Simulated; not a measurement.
# Single-point calculation, with input and output: Fe

Fe (Fmmm, 1 atom in the cell), computed with DFT PBE, scalar-relativistic, plane waves, PAW, no spin polarisation.

The structure derives from a Materials Project entry. It belongs to a series of runs on one base structure; here: no spin polarisation.

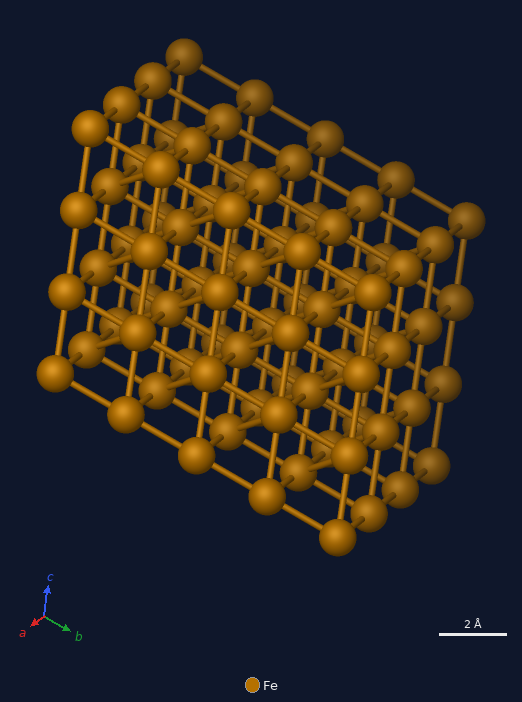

*The input geometry (ball-and-stick view of the reduced cell, repeated 3 × 4 × 3, seen slightly off an axis). An atom can appear more than once, as a periodic image.*

### The input
```yaml
crystal:
  lattice:
    - [0.0, 1.9417396906, 1.9651051623]
    - [1.4984397099, 0.0, 1.9651051623]
    - [1.4984397099, 1.9417396906, 0.0]
  atoms:
    - { symbol: Fe, position: [0.0, 0.0, 0.0] }
basis:
  ecutwfc: 420
kpoints:
  mp_grid: { grid: [20, 20, 20] }
hamiltonian:
  xc: pbe
scf:
  occupations: { method: gaussian, width: 0.1 }
  lower_state_search: "off"
output:
  forces: true
  stress: true
  eigenvalues: true
```

Hardware: 1 thread of AMD EPYC (Zen 3), 24 GiB of memory available, shared host.

Run as:
```bash
dft run input.yaml --threads 1 --pin off --max-ram 2560MiB --backend cpu --events-out ev --progress --plain --runs-dir out
```

### Log
```
Engine: dft, x86_64-unknown-linux-gnu
Pseudopotentials: kind: paw
Pseudopotential: Fe, paw, valence charge 16, recommended cutoff 420 eV (normal), Fe.paw
Functional definition: PBE
  parameter kappa = 0.804
  parameter beta = 0.06672455060314922
  exchange = pbe_x(kappa = kappa, mu = beta*pi^2/3)
  correlation = pbe_c(beta = beta)
Crystal: 1 atoms, lattice volume = 11.435 Å³
Basis set: ecut = 420 eV, 221 PW (Γ), exchange–correlation on 40×36×36 points (8 copies of the dense FFT grid, shifted against one another)
Bands: 12, of which v1, the nominal top of the filled ones, is band 8 counted from 1 (7 counted from 0)
Symmetry: 8 space group operations
Space group: Fmmm (ITA 69), of the structure as read, at distance tolerance 2.3e-5 Å
k-points: 1166 of 8000
Non-local potential: Fe, projectors of the file, l = 0: 3, l = 1: 2, l = 2: 3, l = 3: 1
PAW form: soft (Blöchl's): semilocal exchange-correlation on the pseudo side does not see the compensation charge
PAW one-centre angular grid: Fe, 590 points (default); XC on 64 Gauss nodes
Initial density: superposition of atomic densities (neutral atoms: chi_scale 0, normalization atom), corrected by the library's trained network
Initial wavefunctions: pseudopotential atomic-orbital guess
Functional: x = pbe(κ = 0.804, μ = 0.2195149727645171), c = pbe(β = 0.06672455060314922)
SCF iter   1: F=—  HF=-4480.002241 eV  |F-HF|=—  |Δ(HF+E_count)|=         —  Δρ=4.15e-3  dr2=3.70e-4  ethr=1.77e-3  ⟨swp⟩=4.7  Hψ=70865  notcnv=0
preconditioner: auto → none  [metal: Δε(μ)=0.000 eV  Ē_g=9.728 eV  σ=0.100 eV  W_gap=0.00  n_scr=0 (ndim 8)  ℏωp=31.1 eV  f_vac=0.000  D(μ)=3.29/eV (n_scr^D=78)]
SCF iter   2: F=—  HF=-4480.002325 eV  |F-HF|=—  |Δ(HF+E_count)|=   8.44e-5  Δρ=1.86e-3  dr2=6.65e-5  ethr=2.31e-6  ⟨swp⟩=1.9  Hψ=27344  notcnv=0
SCF iter   3: F=—  HF=-4480.002354 eV  |F-HF|=—  |Δ(HF+E_count)|=   2.87e-5  Δρ=9.36e-4  dr2=2.38e-5  ethr=4.16e-7  ⟨swp⟩=2.1  Hψ=23286  notcnv=0
SCF iter   4: F=—  HF=-4480.002348 eV  |F-HF|=—  |Δ(HF+E_count)|=   6.11e-6  Δρ=1.53e-4  dr2=6.88e-7  ethr=1.49e-7  ⟨swp⟩=1.0  Hψ=14022  notcnv=0
iter 5 did not close the SCF: its close was put off for the readings that it lacked (scf_convergence_deferred on its scf_iter line)
SCF iter   5: F=-4480.002348 eV  HF=-4480.002348 eV  |F-HF|=9.61e-9  |Δ(HF+E_count)|=   4.29e-8  Δρ=2.77e-5  dr2=2.17e-8  ethr=4.30e-9  ⟨swp⟩=1.0  Hψ=14057  notcnv=0
SCF iter   6: F=-4480.002348 eV  HF=-4480.002348 eV  |F-HF|=9.48e-9  |Δ(HF+E_count)|=   1.61e-8  Δρ=1.91e-5  dr2=1.01e-8  ethr=1.36e-10  ⟨swp⟩=1.9  Hψ=46063  notcnv=0
SCF 1 converged in 6 iterations: F = -4480.002348 eV  dr2 = 1.01e-8
  greatest PAW one-centre occupation: 1.000 electrons in one spin orbital (limit 2), on the Fe atom at site 0 (counted from 0), in its partial waves of l = 0
```

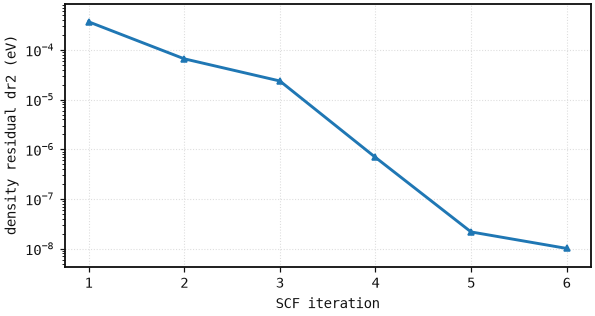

*Convergence of the self-consistent field: density residual dr2 against the SCF iteration.*

The residual falls at every step.

```
SCF converged after 6 iterations
Free energy (F): -4480.002348 eV
Harris-Foulkes:  -4480.002348 eV  (|F-HF|=9.48e-9)
Internal energy: -4479.985810 eV  (E = F + TS)
E sigma→0 (E₀):  -4479.994079 eV
Entropy (-TS):   -0.016538 eV (-16.538 meV/atom)
Fermi energy:    18.447651 eV
--- Per-component energies (eV) ---
  E_band       = -215.452946
  E_kinetic    = 351.080393
  E_local      = -2068.891993  (includes V_loc(G=0)·N_el)
  E_nonlocal   = 215.494911
  E_hartree    = 867.355329
  E_xc         = -117.990193
  E_vxc        = -151.954784  (∫ρ·V_xc dr)
  E_paw        = -1364.150245  (= ΣΔE_a)
  E_vpaw       = -295.892830  (= ΣTr[D̂ρ^β])
  E_aug_tail   = 0.000967  (compensation charges beyond the density's cutoff)
  E_ewald      = -2362.884979
  E_smearing   = -0.016538  (= −TS)
  E_closure    = 0.000000  (closes the sum)
  Σ components = -4480.002348   (vs F -4480.002348, Δ=0.00e0)
--- Forces (eV/Å), atoms counted from 1 ---
  atom   1  Fe     0.00000000     0.00000000    -0.00000000
  max |Σ_I F_I| component: 1.36e-31 eV/Å
--- Stress (GPa, compression-positive) ---
       -4.218064       0.000000      -0.000000
        0.000000     -26.367450      -0.000000
       -0.000000      -0.000000     -28.672430
  P = ⅓ Tr σ = -19.7526 GPa (-197.526 kbar)
--- Band table (eV; the first three rows and the last of 1166) ---
  k-point 0: bands = ["-68.6589", "-34.4672", "-34.4665", "-34.4661", "9.9574", "16.6797", "16.7966", "17.1962", "18.1365", "18.6233", "41.5239", "43.0375"]
  k-point 1: bands = ["-68.6570", "-34.4772", "-34.4700", "-34.4664", "10.0590", "16.6880", "16.8033", "17.2072", "18.1178", "18.6093", "41.2537", "42.7068"]
  k-point 2: bands = ["-68.6514", "-34.5078", "-34.4791", "-34.4663", "10.3593", "16.6903", "16.7973", "17.2819", "18.0695", "18.5759", "40.1196", "42.0429"]
  k-point 1165: bands = ["-68.5790", "-34.8691", "-34.6153", "-34.4890", "13.9985", "15.3110", "18.7423", "18.8377", "19.2278", "19.6822", "26.6319", "35.4901"]
```

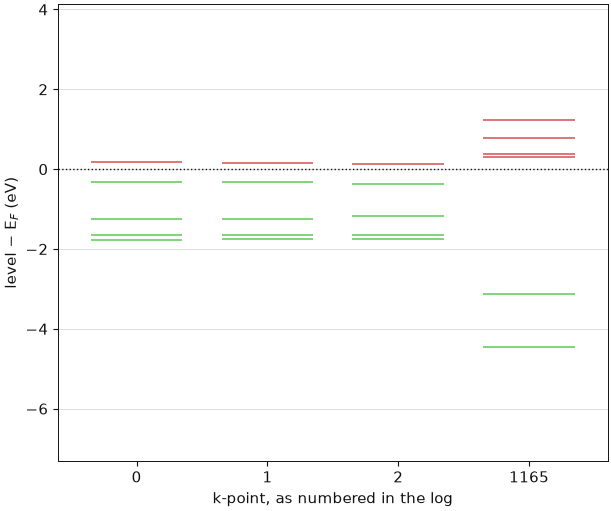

*Kohn–Sham levels near the Fermi level (dotted) at the few k-points that the log prints; levels within 0.02 eV of each other stand side by side.*

The system is metallic on the full mesh.

### Summary

| quantity | value |
| --- | --- |
| outcome | converged |
| space group (tolerance 0.01 Å) | Fmmm (69) |
| electrons treated | 16 |
| free energy | −4480.0023 eV |
| Fermi energy | 18.448 eV |
| gap on the k-point mesh | none (metallic) |
| pressure | −19.75 GPa |
| largest force (length of the vector) | under 0.001 eV/Å |
| wall time | 12 s |
| peak memory | 0.51 GiB |

The run has no spin polarisation, so a magnetic state may lie lower.
